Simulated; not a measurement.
# O_S-Li_Zn (+1) in a 54-atom cell of ZnS (F-43m)

Aim: the structure, spin and electronic states of O_S-Li_Zn in ZnS (F-43m) with charge +1. The model is a cell of 54 host atoms with 1 S and 1 Zn taken out and 1 O and 1 Li put in.

Calculated with an electronic-structure code; plane-wave PAW DFT, r2SCAN; relaxation and single points of a defect supercell at fixed charge in a uniform background.

In doubt: warnings of the run leave room for a lower electronic state, so energies may not be the lowest and differences between runs may mislead.

## 1. Starting point

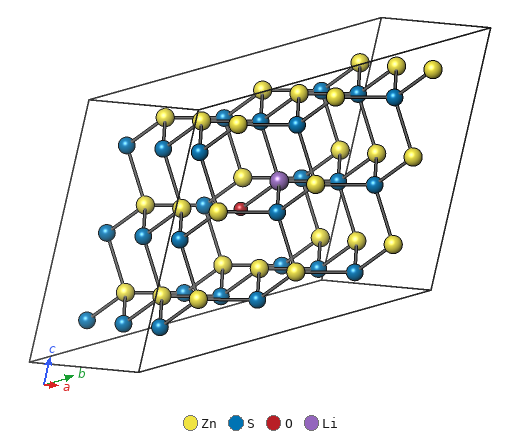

The cell as given, slightly off an axis (zinc yellow, sulfur blue, oxygen red, lithium purple).

The cell holds 54 atoms: 26 Zn, 26 S, 1 O and 1 Li. Its edges and angles: a = 11.435 Å, b = 11.435 Å, c = 11.435 Å, α = 60.0°, β = 60.0°, γ = 60.0°. It derives from ZnS (space group F-43m). Nearest the centre at fractional (0.292, 0.625, 0.625): O10 at 1.17 Å, Li35 at 1.17 Å, S16 at 2.94 Å, S12 at 2.94 Å, Zn33 at 2.94 Å, Zn17 at 2.94 Å, Zn29 at 2.94 Å, S28 at 2.94 Å. The cell carries charge +1.

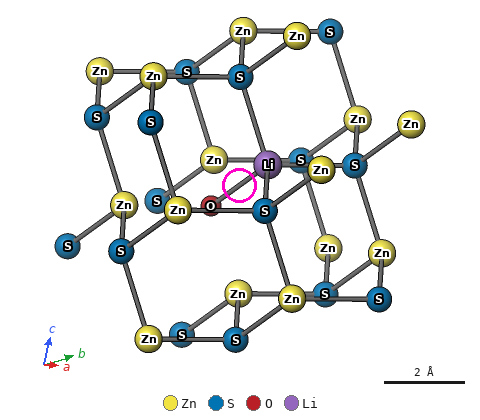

The atoms within 5 Å of the centre. A ring marks the centre wherever it is empty.

Known beforehand: the electronic dielectric constant, 6.09, and the static one, 9.21, computed on the host (DFPT, PBEsol, on the r2SCAN cell), and a cell off the functional's own equilibrium shifts the ionic part.

The cell's shortest repeat is 11.4 Å.

## 2. Relaxing the atoms, r2SCAN

Each atom starts 0.05 Å or so off its site in a random direction: a symmetric start keeps its symmetry, and would miss off-centre moves and Jahn–Teller distortions. Forces are taken at one point at (¼, ¼, ¼). The cell holds 1 electron fewer than the neutral one, with a uniform background that keeps it neutral on the whole.

qp1.relax/input.yaml reads:

```yaml
crystal:
  lattice:
    - [0.0, 8.08548368, 8.08548368]
    - [8.08548368, 0.0, 8.08548368]
    - [8.08548368, 8.08548368, 0.0]
  atoms:
    - { symbol: Zn, position: [0.0, 0.0, 0.0] }
    - { symbol: S, position: [0.25, 0.25, 0.25] }
    - { symbol: Zn, position: [0.0, 0.0, 0.33333333] }
    - { symbol: S, position: [0.25, 0.25, 0.58333333] }
    - { symbol: Zn, position: [0.0, 0.0, 0.66666667] }
    - { symbol: S, position: [0.25, 0.25, 0.91666667] }
    - { symbol: Zn, position: [0.0, 0.33333333, 0.0] }
    - { symbol: S, position: [0.25, 0.58333333, 0.25] }
    - { symbol: Zn, position: [0.0, 0.33333333, 0.33333333] }
    - { symbol: O, position: [0.25, 0.58333333, 0.58333333] }
    - { symbol: Zn, position: [0.0, 0.33333333, 0.66666667] }
    - { symbol: S, position: [0.25, 0.58333333, 0.91666667] }
    - { symbol: Zn, position: [0.0, 0.66666667, 0.0] }
    - { symbol: S, position: [0.25, 0.91666667, 0.25] }
    - { symbol: Zn, position: [0.0, 0.66666667, 0.33333333] }
    - { symbol: S, position: [0.25, 0.91666667, 0.58333333] }
    - { symbol: Zn, position: [0.0, 0.66666667, 0.66666667] }
    - { symbol: S, position: [0.25, 0.91666667, 0.91666667] }
    - { symbol: Zn, position: [0.33333333, 0.0, 0.0] }
    - { symbol: S, position: [0.58333333, 0.25, 0.25] }
    - { symbol: Zn, position: [0.33333333, 0.0, 0.33333333] }
    - { symbol: S, position: [0.58333333, 0.25, 0.58333333] }
    - { symbol: Zn, position: [0.33333333, 0.0, 0.66666667] }
    - { symbol: S, position: [0.58333333, 0.25, 0.91666667] }
    - { symbol: Zn, position: [0.33333333, 0.33333333, 0.0] }
    - { symbol: S, position: [0.58333333, 0.58333333, 0.25] }
    - { symbol: Zn, position: [0.33333333, 0.33333333, 0.33333333] }
    - { symbol: S, position: [0.58333333, 0.58333333, 0.58333333] }
    - { symbol: Zn, position: [0.33333333, 0.33333333, 0.66666667] }
    - { symbol: S, position: [0.58333333, 0.58333333, 0.91666667] }
    - { symbol: Zn, position: [0.33333333, 0.66666667, 0.0] }
    - { symbol: S, position: [0.58333333, 0.91666667, 0.25] }
    - { symbol: Zn, position: [0.33333333, 0.66666667, 0.33333333] }
    - { symbol: S, position: [0.58333333, 0.91666667, 0.58333333] }
    - { symbol: Li, position: [0.33333333, 0.66666667, 0.66666667] }
    - { symbol: S, position: [0.58333333, 0.91666667, 0.91666667] }
    - { symbol: Zn, position: [0.66666667, 0.0, 0.0] }
    - { symbol: S, position: [0.91666667, 0.25, 0.25] }
    - { symbol: Zn, position: [0.66666667, 0.0, 0.33333333] }
    - { symbol: S, position: [0.91666667, 0.25, 0.58333333] }
    - { symbol: Zn, position: [0.66666667, 0.0, 0.66666667] }
    - { symbol: S, position: [0.91666667, 0.25, 0.91666667] }
    - { symbol: Zn, position: [0.66666667, 0.33333333, 0.0] }
    - { symbol: S, position: [0.91666667, 0.58333333, 0.25] }
    - { symbol: Zn, position: [0.66666667, 0.33333333, 0.33333333] }
    - { symbol: S, position: [0.91666667, 0.58333333, 0.58333333] }
    - { symbol: Zn, position: [0.66666667, 0.33333333, 0.66666667] }
    - { symbol: S, position: [0.91666667, 0.58333333, 0.91666667] }
    - { symbol: Zn, position: [0.66666667, 0.66666667, 0.0] }
    - { symbol: S, position: [0.91666667, 0.91666667, 0.25] }
    - { symbol: Zn, position: [0.66666667, 0.66666667, 0.33333333] }
    - { symbol: S, position: [0.91666667, 0.91666667, 0.58333333] }
    - { symbol: Zn, position: [0.66666667, 0.66666667, 0.66666667] }
    - { symbol: S, position: [0.91666667, 0.91666667, 0.91666667] }
  host:
    repeats: [3, 3, 3]
    atoms:
      - { symbol: Zn, position: [0.0, 0.0, 0.0] }
      - { symbol: S, position: [0.75, 0.75, 0.75] }
total_charge: 1
basis:
  ecutwfc: 500
  xc_grid: 2
hamiltonian:
  xc: r2scan
  pseudopotentials: { kind: paw, paw: { folder: soft_1 } }
kpoints:
  mp_grid: { grid: [1, 1, 1], shift: [0.25, 0.25, 0.25] }
scf:
  occupations: { method: fixed }
  max_iter: 100
output:
  forces: true
  charged_corrections:
    epsilon: 6.09
    static_epsilon: 9.21
    defect_position: [0.291667, 0.625, 0.625]
relax:
  f_tol: 0.02
  max_steps: 80
  random_displacement: { amplitude: 0.05, seed: 6481 }
checkpoint:
  write: "../qp1.relax.run"
  compress: false
  write_wavefunctions: true
  write_every: 100000
```

Launch:

```sh
$ dft run input.yaml --threads 8 --pin off --max-ram 15073MiB --backend cpu --events-out ev --progress --plain --runs-dir out
```

Numbers of over 12 decimals in the logs are rounded to 6 here.

The log of the run:

```text
[... repeated set-up lines and file paths are left out, and long positions are rounded to six places ...]
Engine: dft, aarch64-unknown-linux-gnu
Pseudopotentials: kind: paw
Pseudopotential: Zn, paw, valence charge 12, recommended cutoff 500 eV (meta_gga), soft_1/Zn.paw
Pseudopotential: S, paw, valence charge 6, recommended cutoff 500 eV (meta_gga), soft_1/S.paw
Pseudopotential: O, paw, valence charge 6, recommended cutoff 500 eV (meta_gga), soft_1/O.paw
Pseudopotential: Li, paw, valence charge 3, recommended cutoff 500 eV (meta_gga), soft_1/Li.paw
Functional definition: r2SCAN
  parameter k0 = 0.174
  parameter k1 = 0.065
  parameter a1 = 4.9479
  exchange = r2scan_x(k0 = k0, k1 = k1, a1 = a1)
  correlation = r2scan_c
Crystal: 54 atoms, lattice volume = 1057.178 Å³
Basis set: ecut = 500 eV, 26813 PW (Γ), exchange–correlation on 180×180×180 points (8 copies of the dense FFT grid, shifted against one another)
Bands: 292, of which v1, the nominal top of the filled ones, is band 238 counted from 1 (237 counted from 0)
Symmetry: 1 space group operations
k-points: 1
Non-local potential: Zn, projectors of the file, l = 0: 2, l = 1: 2, l = 2: 3, l = 3: 1
Non-local potential: S, projectors of the file, l = 0: 2, l = 1: 2, l = 2: 1
Non-local potential: O, projectors of the file, l = 0: 2, l = 1: 2, l = 2: 1
Non-local potential: Li, projectors of the file, l = 0: 3, l = 1: 2, l = 2: 1
PAW form: soft (Blöchl's): semilocal exchange-correlation on the pseudo side does not see the compensation charge
PAW frozen core: Zn, regenerated for the run's functional (the file was generated under x = pbe(κ = 0.804, μ = 0.219515), c = pbe(β = 0.066725))
PAW frozen core: S, regenerated for the run's functional (the file was generated under x = pbe(κ = 0.804, μ = 0.219515), c = pbe(β = 0.066725))
PAW frozen core: O, regenerated for the run's functional (the file was generated under x = pbe(κ = 0.804, μ = 0.219515), c = pbe(β = 0.066725))
PAW one-centre angular grid: Zn, 590 points (default); XC on 160 Gauss nodes
PAW one-centre angular grid: S, 302 points (default); XC on 160 Gauss nodes
PAW one-centre angular grid: O, 302 points (default); XC on 160 Gauss nodes
PAW one-centre angular grid: Li, 302 points (default); XC on 295 of its mesh's 2161 points in the sphere
Initial density: superposition of atomic densities (chi_scale 0.1, normalization cell, long waves kept (reshape's long-wave potential 0.31 eV rms))
Initial wavefunctions: pseudopotential atomic-orbital guess
Functional: x = r2scan, c = r2scan; τ floored in thin density (d = 2e-4 eV/Å³)
SCF iter   1: F=—  HF=-110852.529292 eV  |F-HF|=—  |Δ(HF+E_count)|=         —  Δρ=7.99e-2  dr2=6.51e1  dr2_τ=1.32e0  ethr=3.10e-3  ⟨swp⟩=5.0  Hψ=1062  notcnv=0  defer=52
preconditioner: auto → Resta (q_TF=auto, 2.389 Å⁻¹)  ε∞=5.2  [insulator: Δε(μ)=0.135 eV  Ē_g=12.092 eV  n_scr=258 (ndim 8)  ℏωp=24.9 eV  f_vac=0.000  ε∞_Penn≈5.2]
SCF iter   2: F=—  HF=-110848.587409 eV  |F-HF|=—  |Δ(HF+E_count)|=    3.94e0  Δρ=4.73e-2  dr2=2.31e1  dr2_τ=2.97e0  ethr=3.10e-3  ⟨swp⟩=4.0  Hψ=800  notcnv=0  defer=52
SCF iter   3: F=—  HF=-110844.253249 eV  |F-HF|=—  |Δ(HF+E_count)|=    4.33e0  Δρ=2.02e-2  dr2=4.30e0  dr2_τ=3.96e-2  ethr=3.10e-3  ⟨swp⟩=2.0  Hψ=558  notcnv=0  defer=52
SCF iter   4: F=—  HF=-110845.821790 eV  |F-HF|=—  |Δ(HF+E_count)|=    1.57e0  Δρ=4.15e-2  dr2=2.87e1  dr2_τ=8.76e-1  ethr=9.04e-4  ⟨swp⟩=4.0  Hψ=562  notcnv=0  defer=52  recentre
SCF iter   5: F=—  HF=-110844.423534 eV  |F-HF|=—  |Δ(HF+E_count)|=    1.40e0  Δρ=1.63e-2  dr2=2.87e0  dr2_τ=5.53e-2  ethr=9.04e-4  ⟨swp⟩=3.0  Hψ=559  notcnv=0  defer=52
SCF iter   6: F=—  HF=-110844.142265 eV  |F-HF|=—  |Δ(HF+E_count)|=   2.81e-1  Δρ=8.02e-3  dr2=8.87e-1  dr2_τ=1.37e-2  ethr=6.02e-4  ⟨swp⟩=2.0  Hψ=557  notcnv=0  defer=52
SCF iter   7: F=—  HF=-110844.100722 eV  |F-HF|=—  |Δ(HF+E_count)|=   4.15e-2  Δρ=6.46e-3  dr2=5.55e-1  dr2_τ=1.20e-2  ethr=1.86e-4  ⟨swp⟩=2.0  Hψ=243  notcnv=0  defer=52
SCF iter   8: F=—  HF=-110844.077545 eV  |F-HF|=—  |Δ(HF+E_count)|=   2.32e-2  Δρ=5.92e-3  dr2=3.19e-1  dr2_τ=7.41e-3  ethr=1.17e-4  ⟨swp⟩=2.0  Hψ=249  notcnv=0  defer=52
SCF iter   9: F=—  HF=-110844.050187 eV  |F-HF|=—  |Δ(HF+E_count)|=   2.74e-2  Δρ=4.30e-3  dr2=1.32e-1  dr2_τ=2.44e-3  ethr=6.70e-5  ⟨swp⟩=2.0  Hψ=246  notcnv=0  defer=52
SCF iter  10: F=—  HF=-110844.051489 eV  |F-HF|=—  |Δ(HF+E_count)|=   1.30e-3  Δρ=5.22e-3  dr2=2.23e-1  dr2_τ=4.85e-3  ethr=2.78e-5  ⟨swp⟩=2.0  Hψ=481  notcnv=0  defer=52
SCF iter  11: F=—  HF=-110844.040738 eV  |F-HF|=—  |Δ(HF+E_count)|=   1.08e-2  Δρ=3.31e-3  dr2=8.10e-2  dr2_τ=1.62e-3  ethr=2.78e-5  ⟨swp⟩=2.0  Hψ=557  notcnv=0  defer=52
SCF iter  12: F=—  HF=-110844.044746 eV  |F-HF|=—  |Δ(HF+E_count)|=   4.01e-3  Δρ=5.35e-3  dr2=1.99e-1  dr2_τ=4.73e-3  ethr=1.70e-5  ⟨swp⟩=2.0  Hψ=481  notcnv=0  defer=52  recentre
SCF iter  13: F=—  HF=-110844.037811 eV  |F-HF|=—  |Δ(HF+E_count)|=   6.94e-3  Δρ=2.91e-3  dr2=5.80e-2  dr2_τ=1.26e-3  ethr=1.70e-5  ⟨swp⟩=2.0  Hψ=481  notcnv=0  defer=52
SCF iter  14: F=—  HF=-110844.035816 eV  |F-HF|=—  |Δ(HF+E_count)|=   2.00e-3  Δρ=2.69e-3  dr2=4.68e-2  dr2_τ=3.91e-4  ethr=1.22e-5  ⟨swp⟩=2.0  Hψ=319  notcnv=0  defer=51
SCF iter  15: F=—  HF=-110844.042000 eV  |F-HF|=—  |Δ(HF+E_count)|=   6.18e-3  Δρ=5.17e-3  dr2=1.57e-1  dr2_τ=3.16e-3  ethr=9.84e-6  ⟨swp⟩=2.0  Hψ=481  notcnv=0  defer=51  recentre
SCF iter  16: F=—  HF=-110844.035660 eV  |F-HF|=—  |Δ(HF+E_count)|=   6.34e-3  Δρ=4.27e-3  dr2=1.12e-1  dr2_τ=2.17e-3  ethr=9.84e-6  ⟨swp⟩=2.0  Hψ=243  notcnv=0  defer=51
SCF iter  17: F=—  HF=-110844.035747 eV  |F-HF|=—  |Δ(HF+E_count)|=   8.77e-5  Δρ=3.47e-3  dr2=7.77e-2  dr2_τ=2.16e-3  ethr=9.84e-6  ⟨swp⟩=1.0  Hψ=242  notcnv=0  defer=50
SCF iter  18: F=—  HF=-110844.035645 eV  |F-HF|=—  |Δ(HF+E_count)|=   1.02e-4  Δρ=2.68e-3  dr2=4.44e-2  dr2_τ=8.27e-4  ethr=9.84e-6  ⟨swp⟩=1.0  Hψ=242  notcnv=0  defer=50
SCF iter  19: F=—  HF=-110844.035236 eV  |F-HF|=—  |Δ(HF+E_count)|=   4.08e-4  Δρ=2.59e-3  dr2=4.19e-2  dr2_τ=3.62e-4  ethr=9.32e-6  ⟨swp⟩=1.0  Hψ=242  notcnv=0  defer=50
SCF iter  20: F=—  HF=-110844.034822 eV  |F-HF|=—  |Δ(HF+E_count)|=   4.15e-4  Δρ=2.89e-3  dr2=5.62e-2  dr2_τ=9.85e-4  ethr=8.80e-6  ⟨swp⟩=1.0  Hψ=242  notcnv=0  defer=50
SCF iter  21: F=—  HF=-110844.034642 eV  |F-HF|=—  |Δ(HF+E_count)|=   1.79e-4  Δρ=2.64e-3  dr2=4.53e-2  dr2_τ=1.27e-3  ethr=8.80e-6  ⟨swp⟩=1.0  Hψ=242  notcnv=0  defer=50
SCF iter  22: F=—  HF=-110844.034835 eV  |F-HF|=—  |Δ(HF+E_count)|=   1.93e-4  Δρ=2.57e-3  dr2=4.40e-2  dr2_τ=1.84e-3  ethr=8.80e-6  ⟨swp⟩=1.0  Hψ=242  notcnv=0  defer=50
[...]
SCF iter   7: F=—  HF=-110845.893097 eV  |F-HF|=—  |Δ(HF+E_count)|=   1.68e-8  Δρ=4.24e-5  dr2=1.52e-5  dr2_τ=2.08e-7  ethr=3.23e-11  ⟨swp⟩=1.0  Hψ=242  notcnv=0  defer=50  recentre
SCF iter   8: F=—  HF=-110845.893097 eV  |F-HF|=—  |Δ(HF+E_count)|=   1.82e-9  Δρ=3.94e-5  dr2=1.31e-5  dr2_τ=1.66e-7  ethr=3.23e-11  ⟨swp⟩=1.0  Hψ=242  notcnv=0  defer=50
SCF iter   9: F=—  HF=-110845.893097 eV  |F-HF|=—  |Δ(HF+E_count)|=   1.71e-8  Δρ=6.06e-6  dr2=3.08e-7  dr2_τ=2.03e-9  ethr=3.23e-11  ⟨swp⟩=1.0  Hψ=242  notcnv=0  defer=50
SCF iter  10: F=—  HF=-110845.893097 eV  |F-HF|=—  |Δ(HF+E_count)|=  3.06e-10  Δρ=7.05e-6  dr2=4.21e-7  dr2_τ=5.06e-9  ethr=3.23e-11  ⟨swp⟩=1.0  Hψ=242  notcnv=0  defer=50
SCF iter  11: F=—  HF=-110845.893097 eV  |F-HF|=—  |Δ(HF+E_count)|=   1.46e-9  Δρ=1.51e-5  dr2=1.93e-6  dr2_τ=1.48e-8  ethr=3.23e-11  ⟨swp⟩=1.0  Hψ=242  notcnv=0  defer=50  recentre
SCF iter  12: F=—  HF=-110845.893097 eV  |F-HF|=—  |Δ(HF+E_count)|=  8.00e-10  Δρ=1.10e-5  dr2=1.03e-6  dr2_τ=9.05e-9  ethr=3.23e-11  ⟨swp⟩=1.0  Hψ=242  notcnv=0  defer=50
SCF iter  13: F=—  HF=-110845.893097 eV  |F-HF|=—  |Δ(HF+E_count)|=  5.82e-10  Δρ=8.19e-6  dr2=5.68e-7  dr2_τ=4.91e-9  ethr=3.23e-11  ⟨swp⟩=1.0  Hψ=242  notcnv=0  defer=50
SCF iter  14: F=—  HF=-110845.893097 eV  |F-HF|=—  |Δ(HF+E_count)|=  7.28e-11  Δρ=7.87e-6  dr2=5.25e-7  dr2_τ=5.43e-9  ethr=3.23e-11  ⟨swp⟩=1.0  Hψ=242  notcnv=0  defer=50
SCF iter  15: F=—  HF=-110845.893097 eV  |F-HF|=—  |Δ(HF+E_count)|=  1.89e-10  Δρ=6.74e-6  dr2=3.85e-7  dr2_τ=4.17e-9  ethr=3.23e-11  ⟨swp⟩=1.0  Hψ=242  notcnv=0  defer=50
SCF iter  16: F=—  HF=-110845.893097 eV  |F-HF|=—  |Δ(HF+E_count)|=  1.89e-10  Δρ=5.38e-6  dr2=2.45e-7  dr2_τ=2.74e-9  ethr=3.23e-11  ⟨swp⟩=1.0  Hψ=242  notcnv=0  defer=50
SCF iter  17: F=—  HF=-110845.893097 eV  |F-HF|=—  |Δ(HF+E_count)|=  1.46e-10  Δρ=4.08e-6  dr2=1.42e-7  dr2_τ=1.61e-9  ethr=3.23e-11  ⟨swp⟩=1.0  Hψ=242  notcnv=0  defer=50
SCF iter  18: F=-110845.893097 eV  HF=-110845.893097 eV  |F-HF|=2.65e-8  |Δ(HF+E_count)|=  1.60e-10  Δρ=2.42e-6  dr2=5.05e-8  dr2_τ=5.75e-10  ethr=2.10e-11  ⟨swp⟩=1.0  Hψ=538  notcnv=0
SCF 7 converged in 18 iterations: F = -110845.893097 eV  dr2 = 5.05e-8
relax step   7: F+E_penalty+E_count = -110845.89309697 eV  Δ(F+E_penalty+E_count) = -4.988e-8 eV  max|allowed force component| = 1.115e-2 eV/Å  Δτ_max = 0.0000 Å  (18 SCF iters, accepted)
NSCF: frozen V_eff on 1 k-points
the band table was solved once a step of the walk had ended and its energy, with any forces and stress, was formed, with the checks that follow a solve (1319 applications of the Hamiltonian). They found nothing against the state; [...]
WARN: a fill by count may have filled part of one level: at k-index 0 the highest filled band, 5.254897 eV, and the lowest empty band, 5.255075 eV, stand 1.787e-4 eV apart, within the solve's uncertainty, 3.162e-4 eV. [...]
iter 1 solved again at ethr=1.79e-11 eV; its pass at ethr=3.10e-3 eV (dr2=8.51e-8 eV) is discarded
SCF iter   1: F=—  HF=-110845.893097 eV  |F-HF|=—  |Δ(HF+E_count)|=         —  Δρ=2.42e-6  dr2=5.05e-8  dr2_τ=5.75e-10  ethr=1.79e-11  ⟨swp⟩=1.0  Hψ=811  notcnv=0
SCF iter   2: F=—  HF=-110845.893098 eV  |F-HF|=—  |Δ(HF+E_count)|=   7.05e-7  Δρ=2.45e-4  dr2=5.06e-4  dr2_τ=5.91e-6  ethr=1.06e-11  ⟨swp⟩=3.0  Hψ=770  notcnv=0  recentre
SCF iter   3: F=-110845.893097 eV  HF=-110845.893097 eV  |F-HF|=8.38e-9  |Δ(HF+E_count)|=   7.05e-7  Δρ=1.42e-6  dr2=1.66e-8  dr2_τ=1.90e-10  ethr=1.06e-11  ⟨swp⟩=2.0  Hψ=774  notcnv=0
SCF 8 converged in 3 iterations: F = -110845.893097 eV  dr2 = 1.66e-8
NSCF: frozen V_eff on 1 k-points
the band table was solved once a step of the walk had ended and its energy, with any forces and stress, was formed, with the checks that follow a solve (901 applications of the Hamiltonian). They found nothing against the state; [...]
WARN: a fill by count may have filled part of one level: at k-index 0 the highest filled band, 5.254896 eV, and the lowest empty band, 5.255075 eV, stand 1.787e-4 eV apart, within the solve's uncertainty, 3.162e-4 eV. [...]
SCF converged after 3 iterations
Free energy (F): -110845.893097 eV
Harris-Foulkes:  -110845.893097 eV  (|F-HF|=8.38e-9)
Internal energy: -110845.893097 eV  (E = F + TS)
E sigma→0 (E₀):  -110845.893097 eV
Fermi energy:    5.254896 eV
--- Per-component energies (eV) ---
  E_band       = -252.304661
  E_kinetic    = 6709.088824
  E_local      = -60314.642747  (includes V_loc(G=0)·N_el)
  E_nonlocal   = 22406.763454
  E_hartree    = 23086.257725
  E_xc         = -4065.815180
  E_vxc        = -3744.001224  (∫ρ·V_xc dr)
  E_paw        = -66052.595738  (= ΣΔE_a)
  E_vpaw       = -11665.793803  (= ΣTr[D̂ρ^β])
  E_aug_tail   = 0.002199  (compensation charges beyond the density's cutoff)
  E_vtau       = 183.763471  (kinetic-family band-sum trace: ∫τ·v_τ [+ j·A + Jᵃ·Aᵃ] dr)
  E_ewald      = -32607.317720
  E_core_change = -7.633914  (= ΣΔE_core)
  E_smearing   = -0.000000  (= −TS)
  E_closure    = 0.000000  (closes the sum)
  E_deformation_potential = 11.722382  (in the stress; not in F)
  Σ components = -110845.893097   (vs F -110845.893097, Δ=0.00e0)
--- Forces (eV/Å), atoms counted from 1 ---
  atom   1  Zn     0.00000570     0.00261126     0.00223638
  atom   2  S     -0.00160398     0.00094275    -0.00039208
  [... 2 atoms left out ...]
  atom   5  Zn     0.00150444    -0.00170149    -0.00152530
  [... 4 atoms left out ...]
  atom  10  O      0.00314640     0.00113286     0.00306394
  [... 1 atom left out ...]
  atom  12  S      0.00392696    -0.00457461     0.00520994
  atom  13  Zn     0.00013388     0.00172893    -0.00420562
  [... 2 atoms left out ...]
  atom  16  S      0.00914244     0.00468623     0.00195295
  atom  17  Zn    -0.00063103    -0.00827636    -0.00987126
  [... 10 atoms left out ...]
  atom  28  S      0.00699467     0.00386727     0.00500945
  atom  29  Zn    -0.00621643     0.00132614    -0.00602022
  [... 3 atoms left out ...]
  atom  33  Zn    -0.00722843    -0.00333669     0.00012586
  [... 1 atom left out ...]
  atom  35  Li    -0.00403714    -0.00183039    -0.00341039
  [... 19 atoms left out ...]
  max |Σ_I F_I| component: 9.70e-4 eV/Å
--- Charged-cell corrections in eV (Makov–Payne, q = +1.000 e, ε = 9.210) ---
  F (periodic)     = -110845.893097  (uncorrected; the corrections below are reported, never added to it)
  E_corr1          = +0.221642  (monopole, q²α_M/2εL)
  F Makov-Payne    = -110845.671455  (F + E_corr1; no measured alignment; for a localised charge, not one spread in a band: unchecked)
  no potential alignment in this run, which stands beside a crystal: run the host's input off dft write-host-input, and read the two finished runs by dft place-levels (neither reads a slab, a wire or a sheet, whose cell leaves a vacuum)
--- Band table (eV) ---
  k-point 0: bands = ["-40.2988", "-12.9759", "-8.2592", "-7.8887", [... 284 left out ...] "12.4975", "12.6428", "12.7397", "12.7410"]
--- Relaxed structure (7 steps of the walk, 7 accepted, 0 SCFs on fresh bases) ---
  F+E_penalty+E_count = -110845.89309697 eV   max|allowed force component| = 1.115e-2 eV/Å
  atoms:
    - { symbol: Zn, position: [0.000841, 5.855079785829445e-5, -0.000102] }
    - { symbol: S, position: [0.250453, 0.250158, 0.250290] }
    [... 2 atoms left out ...]
    - { symbol: Zn, position: [0.004379, -0.000910, 0.664331] }
    [... 4 atoms left out ...]
    - { symbol: O, position: [0.244444, 0.577926, 0.577740] }
    [... 1 atom left out ...]
    - { symbol: S, position: [0.251073, 0.584499, 0.915989] }
    - { symbol: Zn, position: [0.004192, 0.664890, -0.001456] }
    [... 2 atoms left out ...]
    - { symbol: S, position: [0.251116, 0.915928, 0.584295] }
    - { symbol: Zn, position: [0.031264, 0.654781, 0.654448] }
    [... 10 atoms left out ...]
    - { symbol: S, position: [0.582496, 0.584538, 0.584378] }
    - { symbol: Zn, position: [0.321176, 0.364754, 0.654562] }
    [... 3 atoms left out ...]
    - { symbol: Zn, position: [0.321190, 0.654715, 0.364505] }
    [... 1 atom left out ...]
    - { symbol: Li, position: [0.315871, 0.649531, 0.649183] }
    [... 19 atoms left out ...]
```

Wall time 5.2 min (8 threads of Arm Neoverse V2, shared host); peak memory 3 GiB; 39 min of CPU time.

(Part 1 of 2 ends here.)

[Logs are printed without paths, hosts, clocks, repeated set-up lines and the standing remarks that a program may print on its own settings, such as how far it seeks lower states.]

[Hosts, paths, dates, database ids (printed as entryN), source tags and the programs' standing remarks are cut or masked in the printed files.]

[A defect's name tells the site on which it was built; relaxed atoms can leave that site.]

[For some hosts the program warned that the k-mesh of the response run may be too coarse for force constants and the static dielectric constant; such warnings are not shown here.]
